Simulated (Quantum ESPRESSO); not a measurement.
Consider K4Br2O (I4/mmm).

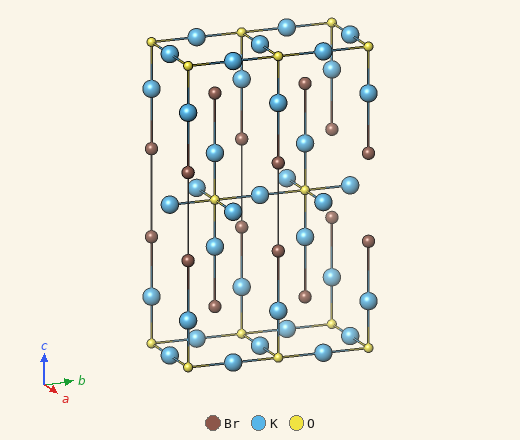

The structure (bromine brown, potassium blue, oxygen yellow). 1×2×1 conventional cells are drawn. Some periodic images of atoms are drawn too.

```
CELL_PARAMETERS angstrom
-2.57250 2.57250 8.26350
2.57250 -2.57250 8.26350
2.57250 2.57250 -8.26350
ATOMIC_POSITIONS crystal
Br 0.64610 0.64610 0.00000
Br 0.35390 0.35390 0.00000
K 0.84470 0.84470 0.00000
K 0.15530 0.15530 0.00000
K 0.00000 0.50000 0.50000
K 0.50000 0.00000 0.50000
O 0.00000 0.00000 0.00000
```

Absorber: atom 7, with 6 K at 2.57 Å (octahedral, site symmetry 4/mmm). Method: Quantum ESPRESSO XSpectra, LDA, full core hole (charged cell), 14-atom cell with 7.3 Å between holes, 4×3×4 k points, dipole transitions, Lorentzian half width 0.3 eV up to 4 eV, rising linearly to 2.5 eV at 25 eV (counted from xe0, 0.7 eV below the zero used here).

Q: What does the O K edge look like?

Main maxima up to 24 eV above the zero (height): 3.5 eV (1.55), 6.6 eV (1.77), 10.0 eV (1.04) and 21.8 eV (0.97). A K edge sees empty p states on the absorber. The total-energy difference plus the lowest empty eigenvalue puts the zero at 531.55 eV. One term is added: -8.83 eV, since the hole is spin-paired here and a spin-polarised one costs that much less in the free atom (computed apart). The photon energy is then 522.72 eV. The functional and the charged cell's background leave an error in such absolute values: in the free atom LDA prices this hole 4.1 eV below PBE (computed apart), and PBE is itself good to a few eV.

The O K spectrum (energy from the lowest empty level; intensity scaled to a mean of 1 over the first 20 eV; the points at xe0, where the cut of filled states can leave a spike, are interpolated; polarised curves are means over the symmetry-equivalent atoms):

```
E (eV)  isotropic  ε ⊥ c  ε ∥ c
  -2.0       0.03   0.03   0.03
  -0.5       0.05   0.05   0.06
   1.0       0.19   0.16   0.25
   2.5       0.92   0.98   0.82
   4.0       1.33   1.29   1.40
   5.5       1.32   1.17   1.62
   7.0       1.66   1.44   2.11
   8.5       1.19   1.42   0.72
  10.0       1.04   1.18   0.77
  11.5       0.96   0.94   1.01
  13.0       0.97   0.89   1.12
  14.5       0.94   0.91   0.99
  16.0       0.84   0.85   0.83
  17.5       0.82   0.82   0.81
  19.0       0.86   0.86   0.88
  20.5       0.94   0.94   0.93
  22.0       0.97   0.98   0.94
  23.5       0.93   0.93   0.93
  25.0       0.90   0.89   0.91
  26.5       0.88   0.87   0.90
  28.0       0.85   0.84   0.88
  29.5       0.82   0.81   0.83
  31.0       0.77   0.76   0.78
```

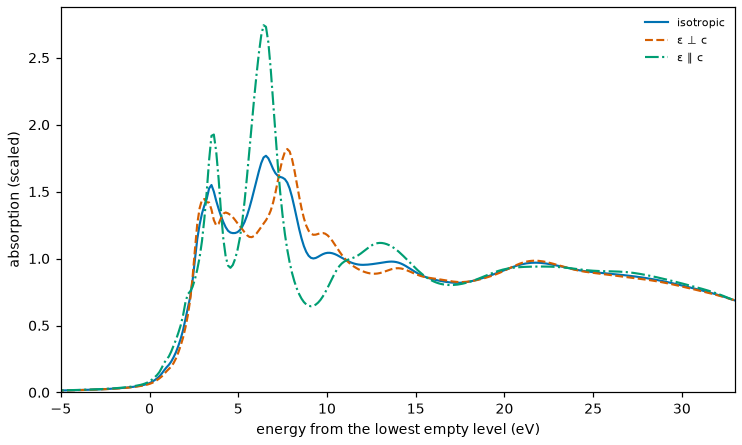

The O K edge.

The structure is a published determination, not relaxed.

Measured cost of this study's runs, whether or not they are used above (LDA, K4Br2O, cutoff 50 Ry), on shared hosts:

| program | run | atoms | k-mesh | core hole | hardware | wall time |
| --- | --- | --- | --- | --- | --- | --- |
| Quantum ESPRESSO's pw.x | SCF | 7 | 7×7×7 | – | 4 MPI ranks of Intel Xeon Platinum 8488C (Sapphire Rapids) | 3.1 min |
| Quantum ESPRESSO's pw.x | SCF | 14 | 3×3×3 | FCH | 4 MPI ranks of Intel Xeon Platinum 8488C (Sapphire Rapids) | 72 s |
| Quantum ESPRESSO's xspectra.x | a stored spectrum broadened anew | 14 | 4×3×4 | FCH | 1 thread of Intel Xeon Platinum 8488C (Sapphire Rapids) | 2.5 s |

Each time is that of one step. Some steps read the files of earlier runs, which need not all be listed here.

[Banner, clock and machine lines of the logs are left out without a mark of their own.]

[Logs are printed without paths, hosts, clocks, repeated set-up lines and the standing remarks that a program may print on its own settings, such as how far it seeks lower states.]

[Hosts, paths, dates, database ids (printed as entryN), source tags and the programs' standing remarks are cut or masked in the printed files.]

[Lists of maxima count a maximum above −3 eV only where it reaches 4 % of the highest in the window and stands out from its surroundings by 2 % of it (1.5 % where it reaches 55 %); shoulders and weaker maxima are passed over, and of the rest the first, up to two pre-edge ones and the few strongest are named.]

[This study's Quantum ESPRESSO runs used version 7.5.]
